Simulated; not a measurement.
# Run report: B8Si2 (charge −1), single-point calculation

The run: single-point calculation of B8Si2, charge −1, multiplicity 2. Method and program: UKS PBE0-D4/def2-TZVP.

The geometry comes from this level: PBE-D4/def2-SVP.

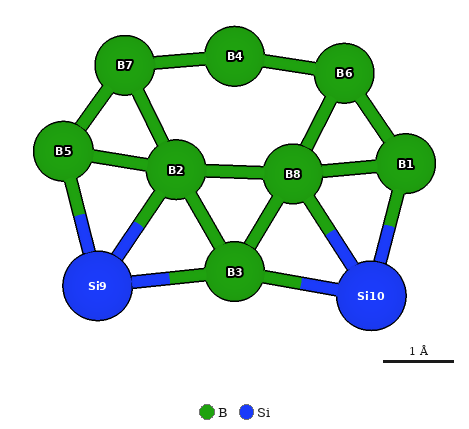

*The structure as given in the input (ball-and-stick view, seen at a tilt; atoms are numbered from 1 in the order of the input).*

Bond lengths as drawn: B–B 1.58 to 1.70 Å and B–Si 2.00 to 2.10 Å.

**Results in brief**

- outcome: converged
- total energy: −21150.3237 eV
- mean-field energy: −21149.8157 eV
- dispersion energy: −0.5080 eV
- ⟨S²⟩: 0.795
- SCF solution under orbital rotations: stable
- HOMO (either spin): −1.35 eV
- LUMO (either spin): 0.74 eV
- hardware: 4 threads of Arm Neoverse V1, 23 GiB of memory available, shared host
- wall time: 23 s (CPU time 87 s)
- peak memory: 1.7 GiB

**Input file**
```yaml
crystal:
  periodic: [false, false, false]
  atoms:
    - {symbol: B, position_ang: [1.702749, -1.809940, -0.002035]}
    - {symbol: B, position_ang: [-0.542530, 0.649358, -0.001001]}
    - {symbol: B, position_ang: [-1.165018, -0.934723, 0.044523]}
    - {symbol: B, position_ang: [1.320669, 1.059562, -0.050676]}
    - {symbol: B, position_ang: [-1.397979, 2.054475, -0.009492]}
    - {symbol: B, position_ang: [2.164252, -0.299098, -0.042403]}
    - {symbol: B, position_ang: [0.177038, 2.177494, -0.047323]}
    - {symbol: B, position_ang: [0.516416, -0.670258, 0.001466]}
    - {symbol: Si, position_ang: [-2.627775, 0.431924, 0.050738]}
    - {symbol: Si, position_ang: [-0.147832, -2.658804, 0.056194]}
basis:
  gaussian: {orbitals: def2-TZVP, initial_orbitals: start.molden}
total_charge: -1
magnetization: {spin_polarized: true, initial_magnetization: 1}
hamiltonian: {xc: pbe0, dispersion: d4}
scf: {omitted_lower_state_checks: [starts]}
output: {orbitals: {seedname: orbitals}}
```

Launched with:
```bash
dft run in.yaml --threads 4 --pin off --events-out ev --progress --plain --max-ram 6963MiB
```

**Log**
```
Functional definition: PBE0
  name "PBE0"
  cite "Adamo & Barone, J. Chem. Phys. 110, 6158 (1999) doi:10.1063/1.478522"
  cite "Perdew, Burke & Ernzerhof, Phys. Rev. Lett. 77, 3865 (1996) doi:10.1103/PhysRevLett.77.3865"
  parent pbe
  parameter a = 0.25
  parameter kappa = 0.804
  parameter beta = 0.06672455060314922
  exchange = (1 - a)*pbe_x(kappa = kappa, mu = beta*pi^2/3) + a*exact_x
  correlation = pbe_c(beta = beta)
these checks for a lower state are left out or cut short: starts
1888 factors; their error is unknown
mean field evaluation 1: about -21145.8004 eV, gradient 9.0e1 eV
mean field evaluation 2: about -21149.6590 eV, gradient 3.4e0 eV
mean field evaluation 4: about -21149.8150 eV, gradient 2.9e-1 eV
mean field evaluation 8: about -21149.8157 eV, gradient 1.5e-4 eV
mean field -21149.81565179 eV, -777.2413893435 hartree, gradient 2.6e-5 eV, S^2 0.795463; 0 other end points of the search recorded, 0 dependent functions left out
reference -21149.81568147 eV, -777.2413904340 hartree; 35, 34 occupied and 287, 288 virtual orbitals, 1888 factors
Total energy: -21150.32366345 eV, -777.2600584274 hartree
Checks for a lower state left out: starts
```

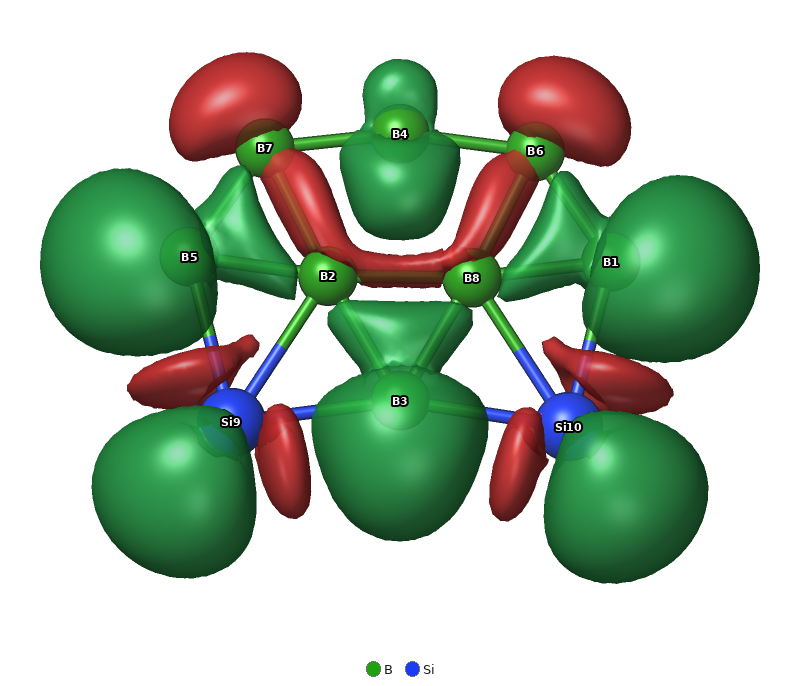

*Isosurfaces of the spin density (α minus β) at +0.008 (green) and −0.008 e/Å³ (red), seen at a tilt.*

The unpaired spin (1 electron) lies mostly on B1 (about 0.2), B5 (about 0.2), B3 (about 0.2), Si9 (about 0.2) and Si10 (about 0.2), in electrons by Hirshfeld's partition.

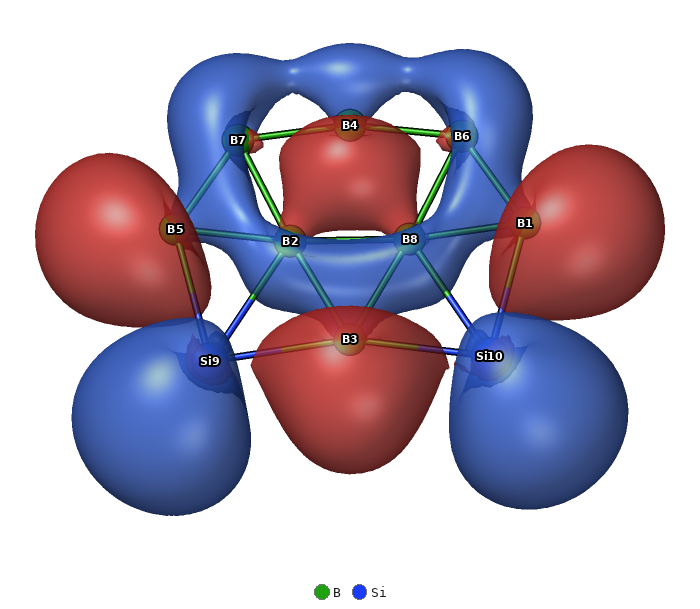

*The HOMO (α) at ±0.05 Å⁻³ᐟ² (red and blue are the two phases), seen at a tilt.*

It lies mainly on Si9 (20 %), Si10 (20 %), B3 (15 %), B1 (15 %) and B5 (15 %); it is symmetric in the molecular plane (σ or in-plane lone-pair type). Its energy is −1.35 eV.

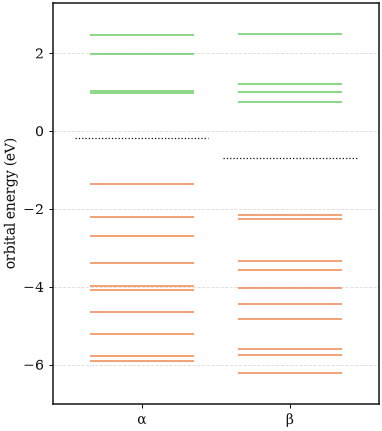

*Orbital energies near the frontier for α and β spins; the dotted line parts filled from empty levels, and levels within 0.02 eV of each other stand side by side.*

α: highest filled −1.35 eV, lowest empty 0.98 eV, 2.33 eV apart; β: highest filled −2.15 eV, lowest empty 0.74 eV, 2.89 eV apart.
